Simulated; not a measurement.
**Single-point calculation of AlN**

- system: AlN (P6₃mc, 4 atoms in the cell)
- method: DFT PBE, scalar-relativistic, plane waves, PAW, no spin polarisation

The structure derives from a Materials Project entry. Figures and captions count atoms from 1; the log counts them from 0 in places.

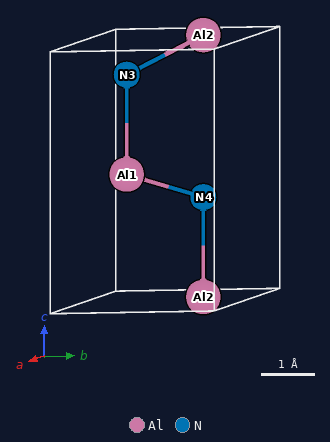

*The structure as given in the input (ball-and-stick view of the cell of the calculation, seen slightly off an axis; atoms are numbered from 1 in the order of the input).*

Near neighbours in the crystal (not all of them lie inside the picture): Al has 4 N at 1.90 to 1.91 Å; N has 4 Al at 1.90 to 1.91 Å.

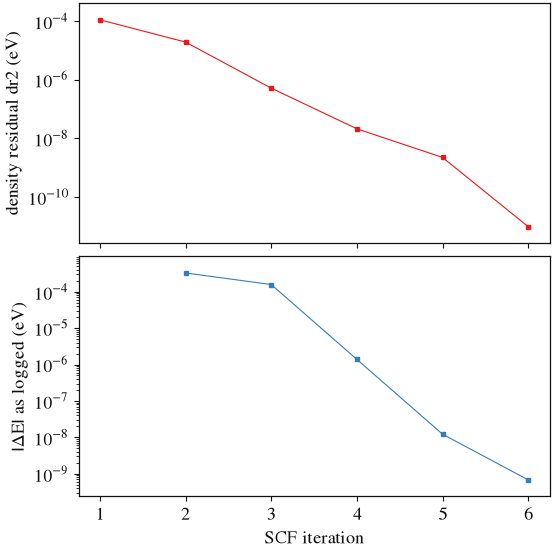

*Convergence of the self-consistent field: density residual dr2 and size of the energy change against the SCF iteration.*

The residual falls at every step.

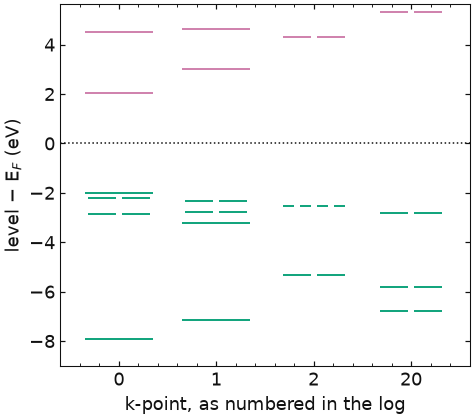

*Kohn–Sham levels near the Fermi level (dotted) at the few k-points that the log prints; levels within 0.02 eV of each other stand side by side.*

Among these points the highest filled and lowest empty levels are 4.05 eV apart, which is the gap on the mesh.

The input and output of the run follow.

## The input
```yaml
crystal:
  lattice:
    - [3.128588136, 0.0, 0.0]
    - [-1.564294068, 2.7094368037, 0.0]
    - [0.0, 0.0, 5.016955]
  atoms:
    - { symbol: Al, position: [0.66666667, 0.33333333, 0.499287] }
    - { symbol: Al, position: [0.33333333, 0.66666667, 0.999287] }
    - { symbol: "N", position: [0.66666667, 0.33333333, 0.880713] }
    - { symbol: "N", position: [0.33333333, 0.66666667, 0.380713] }
basis:
  ecutwfc: 420
kpoints:
  mp_grid: { grid: [6, 6, 4] }
hamiltonian:
  xc: pbe
scf:
  occupations: { method: gaussian, width: 0.1 }
output:
  forces: true
  stress: true
  eigenvalues: true
```

Run as:
```bash
dft run input.yaml --threads 8 --pin off --max-ram 16384MiB --backend cpu --events-out ev --progress --plain --runs-dir out
```

## What the program printed
```
Engine: dft, aarch64-unknown-linux-gnu
Pseudopotentials: kind: paw
Pseudopotential: Al, paw, valence charge 3, recommended cutoff 420 eV (normal), Al.paw
Pseudopotential: N, paw, valence charge 5, recommended cutoff 420 eV (normal), N.paw
Functional definition: PBE
  parameter kappa = 0.804
  parameter beta = 0.06672455060314922
  exchange = pbe_x(kappa = kappa, mu = beta*pi^2/3)
  correlation = pbe_c(beta = beta)
Crystal: 4 atoms, lattice volume = 42.527 Å³
Basis set: ecut = 420 eV, 833 PW (Γ), exchange–correlation on 48×48×72 points (8 copies of the dense FFT grid, shifted against one another)
Bands: 12, of which v1, the nominal top of the filled ones, is band 8 counted from 1 (7 counted from 0)
Symmetry: 12 space group operations
Space group: P63mc (ITA 186), of the structure as read, at distance tolerance 3.5e-5 Å
k-points: 21 of 144 (time reversal used)
Non-local potential: Al, projectors of the file, l = 0: 2, l = 1: 2, l = 2: 1
Non-local potential: N, projectors of the file, l = 0: 2, l = 1: 2, l = 2: 1
PAW form: soft (Blöchl's): semilocal exchange-correlation on the pseudo side does not see the compensation charge
PAW one-centre angular grid: Al, 110 points (default); XC on 64 Gauss nodes
PAW one-centre angular grid: N, 110 points (default); XC on 64 Gauss nodes
Initial density: superposition of atomic densities (neutral atoms: chi_scale 0, normalization atom), corrected by the library's trained network
Initial wavefunctions: pseudopotential atomic-orbital guess
Functional: x = pbe(κ = 0.804, μ = 0.2195149727645171), c = pbe(β = 0.06672455060314922)
SCF iter   1: F=—  HF=-1848.506386 eV  |F-HF|=—  |Δ(HF+E_count)|=         —  Δρ=7.87e-4  dr2=1.11e-4  ethr=1.77e-3  ⟨swp⟩=5.2  Hψ=1588  notcnv=0
preconditioner: auto → none  [insulator: Δε(μ)=4.044 eV  Ē_g=12.990 eV  σ=0.100 eV  W_gap=1.00  n_scr=2 (ndim 8)  ℏωp=22.8 eV  f_vac=0.000  D(μ)=0.00/eV (n_scr^D=0)  ε∞_Penn≈4.1]
SCF iter   2: F=—  HF=-1848.506711 eV  |F-HF|=—  |Δ(HF+E_count)|=   3.26e-4  Δρ=3.89e-4  dr2=1.92e-5  ethr=6.97e-7  ⟨swp⟩=2.4  Hψ=579  notcnv=0
SCF iter   3: F=—  HF=-1848.506554 eV  |F-HF|=—  |Δ(HF+E_count)|=   1.57e-4  Δρ=5.35e-5  dr2=5.13e-7  ethr=1.20e-7  ⟨swp⟩=2.2  Hψ=415  notcnv=0
iter 4 did not close the SCF: its close was put off for the readings that it lacked (scf_convergence_deferred on its scf_iter line)
SCF iter   4: F=-1848.506556 eV  HF=-1848.506556 eV  |F-HF|=9.20e-9  |Δ(HF+E_count)|=   1.38e-6  Δρ=1.10e-5  dr2=2.10e-8  ethr=3.21e-9  ⟨swp⟩=2.1  Hψ=400  notcnv=0
iter 5 did not close the SCF: its close was put off for the readings that it lacked (scf_convergence_deferred on its scf_iter line)
SCF iter   5: F=-1848.506556 eV  HF=-1848.506556 eV  |F-HF|=1.54e-9  |Δ(HF+E_count)|=   1.22e-8  Δρ=3.16e-6  dr2=2.21e-9  ethr=1.31e-10  ⟨swp⟩=2.8  Hψ=457  notcnv=0
SCF iter   6: F=-1848.506556 eV  HF=-1848.506556 eV  |F-HF|=1.32e-11  |Δ(HF+E_count)|=  6.78e-10  Δρ=2.39e-7  dr2=9.55e-12  ethr=1.38e-11  ⟨swp⟩=1.9  Hψ=770  notcnv=0
SCF 1 converged in 6 iterations: F = -1848.506556 eV  dr2 = 9.55e-12
  greatest PAW one-centre occupation: 0.787 electrons in one spin orbital (limit 2), on the N atom at site 3 (counted from 0), in its partial waves of l = 0
SCF converged after 6 iterations
Free energy (F): -1848.506556 eV
Harris-Foulkes:  -1848.506556 eV  (|F-HF|=1.32e-11)
Internal energy: -1848.506556 eV  (E = F + TS)
E sigma→0 (E₀):  -1848.506556 eV
Fermi energy:    8.977893 eV
--- Per-component energies (eV) ---
  E_band       = 28.035548
  E_kinetic    = 317.440747
  E_local      = -451.390833  (includes V_loc(G=0)·N_el)
  E_nonlocal   = 110.524164
  E_hartree    = 156.584960
  E_xc         = -203.282383
  E_vxc        = -215.421870  (∫ρ·V_xc dr)
  E_paw        = -1190.085670  (= ΣΔE_a)
  E_vpaw       = -46.286768  (= ΣTr[D̂ρ^β])
  E_aug_tail   = 0.000195  (compensation charges beyond the density's cutoff)
  E_ewald      = -588.297735
  E_smearing   = -0.000000  (= −TS)
  E_closure    = 0.000000  (closes the sum)
  Σ components = -1848.506556   (vs F -1848.506556, Δ=0.00e0)
--- Forces (eV/Å), atoms counted from 1 ---
  atom   1  Al     0.00000000     0.00000000    -0.00508847
  atom   2  Al    -0.00000000    -0.00000000    -0.00508847
  atom   3  N      0.00000000    -0.00000000     0.00507561
  atom   4  N     -0.00000000     0.00000000     0.00507561
  max |Σ_I F_I| component: 2.57e-5 eV/Å
--- Stress (GPa, compression-positive) ---
        0.273981       0.000000      -0.000000
        0.000000       0.273981      -0.000000
       -0.000000      -0.000000       0.188450
  P = ⅓ Tr σ = 0.2455 GPa (2.455 kbar)
--- Band table (eV; the first three rows and the last of 21) ---
  k-point 0: bands = ["-8.1055", "-6.0249", "1.0538", "6.1164", "6.1164", "6.7553", "6.7553", "6.9544", "11.0013", "13.4836", "17.4172", "18.0043"]
  k-point 1: bands = ["-7.8746", "-6.4412", "1.8307", "5.7520", "6.2051", "6.2051", "6.6572", "6.6572", "11.9714", "13.5971", "17.0874", "17.9762"]
  k-point 2: bands = ["-7.2413", "-7.2413", "3.6563", "3.6563", "6.4267", "6.4267", "6.4267", "6.4267", "13.2750", "13.2750", "17.1414", "17.1414"]
  k-point 20: bands = ["-5.6321", "-5.6321", "2.1849", "2.1849", "3.1740", "3.1740", "6.1689", "6.1689", "14.3127", "14.3127", "14.6773", "14.6773"]
```

## Key numbers

```json
{"quantity": "outcome", "value": "converged"}
{"quantity": "space group (tolerance 0.01 Å)", "value": "P6₃mc (186)"}
{"quantity": "electrons treated", "value": "16"}
{"quantity": "free energy", "value": "−1848.5066 eV"}
{"quantity": "Fermi energy", "value": "8.978 eV"}
{"quantity": "gap on the k-point mesh", "value": "4.05 eV"}
{"quantity": "pressure", "value": "0.25 GPa"}
{"quantity": "largest force (length of the vector)", "value": "0.005 eV/Å"}
{"quantity": "hardware", "value": "8 threads of Arm Neoverse V1, 24 GiB of memory available, shared host"}
{"quantity": "peak memory", "value": "0.25 GiB"}
```

Run time: the PBE single point behind this (4 atoms in its input) needed 0.29 s on 8 threads of Arm Neoverse V1. The machine was shared, and the program was a development build.
